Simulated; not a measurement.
**AlHF (doublet): PBE, BLYP, r2SCAN, B97M-V, PBE0, B3LYP, wB97M-V, B2PLYP over vertical spin and charge gaps, def2-QZVPP**

Aim: run AlHF (doublet) with these functionals over vertical spin and charge gaps, and hold them against the top wave-function level at the same points.

The runs use an electronic-structure code, Gaussian basis; def2-QZVPP, all electrons in the functionals, frozen cores in the correlation of double hybrids and RPA.

The runs, in order: PBE, BLYP, r2SCAN, B97M-V, PBE0, B3LYP, wB97M-V, B2PLYP, at charge 0, doublet; charge 0, quartet; charge 1, singlet; charge 1, triplet.

2 further runs of the same task are left out: 2 set aside as unsound or not needed.

### Step 1. The system

The geometry is a PBE0/def2-TZVP stationary point (not a proven minimum).

3 atoms, charge 0, spin multiplicity 2.

Atoms are counted from 1 here; the program's logs count them from 0.

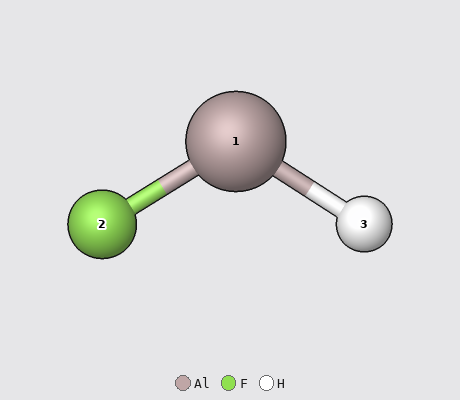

The structure; aluminium light grey, fluorine green, hydrogen white; atoms are numbered from 1 in the order of the file.

No dispersion term is added; B97M-V, wB97M-V hold VV10 nonlocal correlation. B3LYP takes the VWN-RPA correlation.

The geometry shown and the zero of energy belong to the point charge 0, doublet. The yardstick, UCCSD(T), and other wave-function levels (R restricted, U unrestricted, valence and pair active spaces) come from earlier runs.

### Step 2. PBE, charge 0, doublet

in.yaml reads:

```yaml
crystal:
  periodic: [false, false, false]
  atoms:
    - {symbol: Al, position_ang: [0.000000, -0.115297, 0.645226]}
    - {symbol: F, position_ang: [0.000000, 0.098231, -0.996846]}
    - {symbol: H, position_ang: [0.000000, 1.234843, 1.517246]}
basis:
  gaussian: {orbitals: "def2-QZVPP.json"}
magnetization: {spin_polarized: true, initial_magnetization: 1}
hamiltonian: {xc: {name: PBE}}
output: {orbitals: {seedname: orbitals}}
```

Started as:

```bash
dft run in.yaml --threads 1 --pin off --events-out ev --progress --plain --max-ram 2393MiB
```

What it wrote (excerpt; [...] marks lines left out):

```text
Functional definition: PBE
  name "PBE"
  cite "Perdew, Burke & Ernzerhof, Phys. Rev. Lett. 77, 3865 (1996) doi:10.1103/PhysRevLett.77.3865"
  parent pbe
[...]
599 factors; their error is unknown
[...]
mean field -9326.08365572 eV, -342.7272529012 hartree, gradient 1.9e-5 eV, S^2 0.752321; 0 other end points of the search recorded, 0 dependent functions left out
reference -9326.08370151 eV, -342.7272545838 hartree; 12, 11 occupied and 145, 146 virtual orbitals, 599 factors
Total energy: -9326.08370151 eV, -342.7272545838 hartree
```

It took 4.6 s on 1 thread of Arm Neoverse N1, shared host.

From the report: ⟨S²⟩ of the determinant 0.752 (pure doublet: 0.75).

### Step 3. PBE, charge 0, quartet

in.yaml: that of step 2 with these lines changed.

```diff
@@ -8,3 +8,3 @@
   gaussian: {orbitals: "def2-QZVPP.json"}
-magnetization: {spin_polarized: true, initial_magnetization: 1}
+magnetization: {spin_polarized: true, initial_magnetization: 3}
 hamiltonian: {xc: {name: PBE}}
```

Same command.

What it wrote (excerpt; [...] marks lines left out):

```text
Functional definition: PBE
  name "PBE"
  cite "Perdew, Burke & Ernzerhof, Phys. Rev. Lett. 77, 3865 (1996) doi:10.1103/PhysRevLett.77.3865"
  parent pbe
[...]
599 factors; their error is unknown
[...]
mean field -9320.34468773 eV, -342.5163497176 hartree, gradient 5.8e-5 eV, S^2 3.751497; 4 other end points of the search recorded, 0 dependent functions left out
reference -9320.34473937 eV, -342.5163516151 hartree; 13, 10 occupied and 144, 147 virtual orbitals, 599 factors
Total energy: -9320.34473937 eV, -342.5163516151 hartree
```

It took 14 s on 1 thread of Arm Neoverse N1, shared host.

From the report: ⟨S²⟩ of the determinant 3.751 (pure quartet: 3.75).

From charge 0, doublet: +132.3 kcal/mol.

### Step 4. PBE, charge 1, singlet

in.yaml: that of step 3 with these lines changed.

```diff
@@ -8,3 +8,3 @@
   gaussian: {orbitals: "def2-QZVPP.json"}
-magnetization: {spin_polarized: true, initial_magnetization: 3}
+total_charge: 1
 hamiltonian: {xc: {name: PBE}}
```

Launched as before.

What it wrote (excerpt; [...] marks lines left out):

```text
Functional definition: PBE
  name "PBE"
  cite "Perdew, Burke & Ernzerhof, Phys. Rev. Lett. 77, 3865 (1996) doi:10.1103/PhysRevLett.77.3865"
  parent pbe
[...]
599 factors; their error is unknown
[...]
mean field -9317.59103902 eV, -342.4151549940 hartree, gradient 5.4e-5 eV, S^2 0.000000; 0 other end points of the search recorded, 0 dependent functions left out
reference -9317.59107182 eV, -342.4151561994 hartree; 11, 11 occupied and 146, 146 virtual orbitals, 599 factors
Total energy: -9317.59107182 eV, -342.4151561994 hartree
```

Wall time 2.3 s (1 thread of Arm Neoverse N1, shared host).

From charge 0, doublet: +195.8 kcal/mol.

### Step 5. PBE, charge 1, triplet

in.yaml: that of step 4 with these lines changed.

```diff
@@ -9,2 +9,3 @@
 total_charge: 1
+magnetization: {spin_polarized: true, initial_magnetization: 2}
 hamiltonian: {xc: {name: PBE}}
```

Launched as before.

What it wrote (excerpt; [...] marks lines left out):

```text
Functional definition: PBE
  name "PBE"
  cite "Perdew, Burke & Ernzerhof, Phys. Rev. Lett. 77, 3865 (1996) doi:10.1103/PhysRevLett.77.3865"
  parent pbe
[...]
599 factors; their error is unknown
[...]
mean field -9313.86947128 eV, -342.2783899022 hartree, gradient 1.2e-5 eV, S^2 2.003496; 6 other end points of the search recorded, 0 dependent functions left out
reference -9313.86950936 eV, -342.2783913014 hartree; 12, 10 occupied and 145, 147 virtual orbitals, 599 factors
Total energy: -9313.86950936 eV, -342.2783913014 hartree
```

It took 15 s on 1 thread of Arm Neoverse N1, shared host.

From the report: ⟨S²⟩ of the determinant 2.003 (pure triplet: 2.00).

From charge 0, doublet: +281.7 kcal/mol.

### Step 6. BLYP, charge 0, doublet

in.yaml: that of step 5 with these lines changed.

```diff
@@ -8,5 +8,3 @@
   gaussian: {orbitals: "def2-QZVPP.json"}
-total_charge: 1
-magnetization: {spin_polarized: true, initial_magnetization: 2}
-hamiltonian: {xc: {name: PBE}}
-output: {orbitals: {seedname: orbitals}}
+magnetization: {spin_polarized: true, initial_magnetization: 1}
+hamiltonian: {xc: {name: BLYP}}
```

The command is unchanged.

What it wrote (excerpt; [...] marks lines left out):

```text
Functional definition: BLYP
  name "BLYP"
  cite "Becke, Phys. Rev. A 38, 3098 (1988) doi:10.1103/PhysRevA.38.3098"
  cite "Lee, Yang & Parr, Phys. Rev. B 37, 785 (1988) doi:10.1103/PhysRevB.37.785"
[...]
599 factors; their error is unknown
[...]
mean field -9332.48940504 eV, -342.9626598467 hartree, gradient 1.9e-5 eV, S^2 0.752412; 0 other end points of the search recorded, 0 dependent functions left out
reference -9332.48968984 eV, -342.9626703130 hartree; 12, 11 occupied and 145, 146 virtual orbitals, 599 factors
Total energy: -9332.48968984 eV, -342.9626703130 hartree
```

Wall time 4.8 s (1 thread of Arm Neoverse N1, shared host).

From the report: ⟨S²⟩ of the determinant 0.752 (pure doublet: 0.75).

### Step 7. BLYP, charge 0, quartet

in.yaml: that of step 6 with these lines changed.

```diff
@@ -8,3 +8,3 @@
   gaussian: {orbitals: "def2-QZVPP.json"}
-magnetization: {spin_polarized: true, initial_magnetization: 1}
+magnetization: {spin_polarized: true, initial_magnetization: 3}
 hamiltonian: {xc: {name: BLYP}}
```

Launched as before.

What it wrote (excerpt; [...] marks lines left out):

```text
Functional definition: BLYP
  name "BLYP"
  cite "Becke, Phys. Rev. A 38, 3098 (1988) doi:10.1103/PhysRevA.38.3098"
  cite "Lee, Yang & Parr, Phys. Rev. B 37, 785 (1988) doi:10.1103/PhysRevB.37.785"
[...]
599 factors; their error is unknown
[...]
mean field -9326.48096751 eV, -342.7418538403 hartree, gradient 2.2e-5 eV, S^2 3.752197; 7 other end points of the search recorded, 0 dependent functions left out
reference -9326.48125361 eV, -342.7418643543 hartree; 13, 10 occupied and 144, 147 virtual orbitals, 599 factors
Total energy: -9326.48125361 eV, -342.7418643543 hartree
```

It took 22 s on 1 thread of Arm Neoverse N1, shared host; peak memory 0.25 GiB.

From the report: ⟨S²⟩ of the determinant 3.752 (pure quartet: 3.75).

From charge 0, doublet: +138.6 kcal/mol.

### Step 8. BLYP, charge 1, singlet

in.yaml: that of step 7 with these lines changed.

```diff
@@ -8,3 +8,3 @@
   gaussian: {orbitals: "def2-QZVPP.json"}
-magnetization: {spin_polarized: true, initial_magnetization: 3}
+total_charge: 1
 hamiltonian: {xc: {name: BLYP}}
```

The command is unchanged.

What it wrote (excerpt; [...] marks lines left out):

```text
Functional definition: BLYP
  name "BLYP"
  cite "Becke, Phys. Rev. A 38, 3098 (1988) doi:10.1103/PhysRevA.38.3098"
  cite "Lee, Yang & Parr, Phys. Rev. B 37, 785 (1988) doi:10.1103/PhysRevB.37.785"
[...]
599 factors; their error is unknown
[...]
mean field -9324.09409066 eV, -342.6541377339 hartree, gradient 6.9e-6 eV, S^2 0.000000; 0 other end points of the search recorded, 0 dependent functions left out
reference -9324.09434508 eV, -342.6541470837 hartree; 11, 11 occupied and 146, 146 virtual orbitals, 599 factors
Total energy: -9324.09434508 eV, -342.6541470837 hartree
```

It took 3 s on 1 thread of Arm Neoverse N1, shared host.

From charge 0, doublet: +193.6 kcal/mol.

### Step 9. BLYP, charge 1, triplet

in.yaml: that of step 8 with these lines changed.

```diff
@@ -9,2 +9,3 @@
 total_charge: 1
+magnetization: {spin_polarized: true, initial_magnetization: 2}
 hamiltonian: {xc: {name: BLYP}}
```

Launched as before.

What it wrote (excerpt; [...] marks lines left out):

```text
Functional definition: BLYP
  name "BLYP"
  cite "Becke, Phys. Rev. A 38, 3098 (1988) doi:10.1103/PhysRevA.38.3098"
  cite "Lee, Yang & Parr, Phys. Rev. B 37, 785 (1988) doi:10.1103/PhysRevB.37.785"
[...]
599 factors; their error is unknown
[...]
mean field -9320.31490536 eV, -342.5152552356 hartree, gradient 1.3e-5 eV, S^2 2.003773; 5 other end points of the search recorded, 0 dependent functions left out
reference -9320.31515987 eV, -342.5152645887 hartree; 12, 10 occupied and 145, 147 virtual orbitals, 599 factors
Total energy: -9320.31515987 eV, -342.5152645887 hartree
```

Wall time 15 s (1 thread of Arm Neoverse N1, shared host).

From the report: ⟨S²⟩ of the determinant 2.004 (pure triplet: 2.00).

From charge 0, doublet: +280.8 kcal/mol.

### Step 10. r2SCAN, charge 0, doublet

in.yaml: that of step 9 with these lines changed.

```diff
@@ -8,4 +8,3 @@
   gaussian: {orbitals: "def2-QZVPP.json"}
-total_charge: 1
-magnetization: {spin_polarized: true, initial_magnetization: 2}
-hamiltonian: {xc: {name: BLYP}}
+magnetization: {spin_polarized: true, initial_magnetization: 1}
+hamiltonian: {xc: {name: r2SCAN}}
```

Same command.

What it wrote (excerpt; [...] marks lines left out):

```text
Functional definition: r2SCAN
  name "r2SCAN"
  cite "Furness, Kaplan, Ning, Perdew & Sun, J. Phys. Chem. Lett. 11, 8208 (2020) doi:10.1021/acs.jpclett.0c02405"
  cite "Furness, Kaplan, Ning, Perdew & Sun, J. Phys. Chem. Lett. 11, 9248 (2020) doi:10.1021/acs.jpclett.0c03077"
  parent r2scan
[...]
599 factors; their error is unknown
[...]
mean field -9330.57172602 eV, -342.8921864427 hartree, gradient 3.7e-5 eV, S^2 0.754880; 0 other end points of the search recorded, 0 dependent functions left out
reference -9330.57174434 eV, -342.8921871157 hartree; 12, 11 occupied and 145, 146 virtual orbitals, 599 factors
Total energy: -9330.57174434 eV, -342.8921871157 hartree
```

It took 11 s on 1 thread of Arm Neoverse N1, shared host.

From the report: ⟨S²⟩ of the determinant 0.755 (pure doublet: 0.75).

### Step 11. r2SCAN, charge 0, quartet

in.yaml: that of step 10 with these lines changed.

```diff
@@ -8,3 +8,3 @@
   gaussian: {orbitals: "def2-QZVPP.json"}
-magnetization: {spin_polarized: true, initial_magnetization: 1}
+magnetization: {spin_polarized: true, initial_magnetization: 3}
 hamiltonian: {xc: {name: r2SCAN}}
```

The command is unchanged.

What it wrote (excerpt; [...] marks lines left out):

```text
Functional definition: r2SCAN
  name "r2SCAN"
  cite "Furness, Kaplan, Ning, Perdew & Sun, J. Phys. Chem. Lett. 11, 8208 (2020) doi:10.1021/acs.jpclett.0c02405"
  cite "Furness, Kaplan, Ning, Perdew & Sun, J. Phys. Chem. Lett. 11, 9248 (2020) doi:10.1021/acs.jpclett.0c03077"
  parent r2scan
[...]
599 factors; their error is unknown
[...]
mean field -9324.91721824 eV, -342.6843871142 hartree, gradient 1.4e-5 eV, S^2 3.752513; 3 other end points of the search recorded, 0 dependent functions left out
reference -9324.91724210 eV, -342.6843879911 hartree; 13, 10 occupied and 144, 147 virtual orbitals, 599 factors
Total energy: -9324.91724210 eV, -342.6843879911 hartree
```

Wall time 28 s (1 thread of Arm Neoverse N1, shared host); peak memory 0.29 GiB.

From the report: ⟨S²⟩ of the determinant 3.753 (pure quartet: 3.75).

From charge 0, doublet: +130.4 kcal/mol.

### Step 12. r2SCAN, charge 1, singlet

in.yaml: that of step 11 with these lines changed.

```diff
@@ -8,3 +8,3 @@
   gaussian: {orbitals: "def2-QZVPP.json"}
-magnetization: {spin_polarized: true, initial_magnetization: 3}
+total_charge: 1
 hamiltonian: {xc: {name: r2SCAN}}
```

Launched as before.

What it wrote (excerpt; [...] marks lines left out):

```text
Functional definition: r2SCAN
  name "r2SCAN"
  cite "Furness, Kaplan, Ning, Perdew & Sun, J. Phys. Chem. Lett. 11, 8208 (2020) doi:10.1021/acs.jpclett.0c02405"
  cite "Furness, Kaplan, Ning, Perdew & Sun, J. Phys. Chem. Lett. 11, 9248 (2020) doi:10.1021/acs.jpclett.0c03077"
  parent r2scan
[...]
599 factors; their error is unknown
[...]
mean field -9321.92499993 eV, -342.5744251197 hartree, gradient 4.6e-5 eV, S^2 0.000000; 0 other end points of the search recorded, 0 dependent functions left out
reference -9321.92500962 eV, -342.5744254759 hartree; 11, 11 occupied and 146, 146 virtual orbitals, 599 factors
Total energy: -9321.92500962 eV, -342.5744254759 hartree
```

Wall time 5 s (1 thread of Arm Neoverse N1, shared host).

From charge 0, doublet: +199.4 kcal/mol.

### Step 13. r2SCAN, charge 1, triplet

in.yaml: that of step 12 with these lines changed.

```diff
@@ -9,2 +9,3 @@
 total_charge: 1
+magnetization: {spin_polarized: true, initial_magnetization: 2}
 hamiltonian: {xc: {name: r2SCAN}}
```

Same command.

What it wrote (excerpt; [...] marks lines left out):

```text
Functional definition: r2SCAN
  name "r2SCAN"
  cite "Furness, Kaplan, Ning, Perdew & Sun, J. Phys. Chem. Lett. 11, 8208 (2020) doi:10.1021/acs.jpclett.0c02405"
  cite "Furness, Kaplan, Ning, Perdew & Sun, J. Phys. Chem. Lett. 11, 9248 (2020) doi:10.1021/acs.jpclett.0c03077"
  parent r2scan
[...]
599 factors; their error is unknown
[...]
mean field -9318.33213548 eV, -342.4423897865 hartree, gradient 2.3e-5 eV, S^2 2.006324; 4 other end points of the search recorded, 0 dependent functions left out
reference -9318.33214800 eV, -342.4423902465 hartree; 12, 10 occupied and 145, 147 virtual orbitals, 599 factors
Total energy: -9318.33214800 eV, -342.4423902465 hartree
```

It took 33 s on 1 thread of Arm Neoverse N1, shared host; peak memory 0.29 GiB.

From the report: ⟨S²⟩ of the determinant 2.006 (pure triplet: 2.00).

From charge 0, doublet: +282.3 kcal/mol.

[end of part 1 of 3]
